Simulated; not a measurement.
# VO₂ bilayer: density of states by spin

VO₂ bilayer; a = 2.889 Å in the plane. Calculated with the r²SCAN+U functional (a plane-wave cutoff of 500 eV and 10 × 10 × 1 k-points). An effective U acts on V d (1.6 eV). Moments: V 0.8 μB, all in one direction. Other orders can lie lower. The curves are smoothed (Gaussian, σ = 0.15 eV).

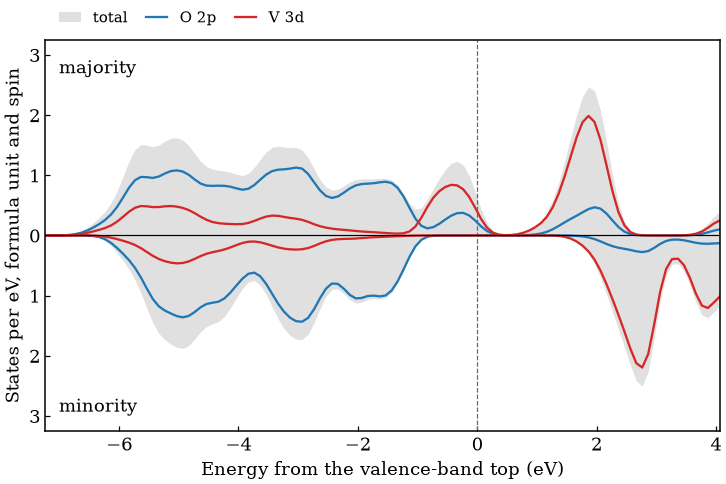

Filled majority states outnumber filled minority ones by 1.00 per formula unit: that is the net spin moment in μB. The gap is 0.9 eV wide, both spins counted.

Run time: 82 s on 4 threads of Arm Neoverse V2, shared host (SCF, states at listed k-points, fields at the nuclei and DOS, r2SCAN+U, spin-polarised, VO2, 6 atoms, k-mesh 10×10×1, cutoff 500 eV).
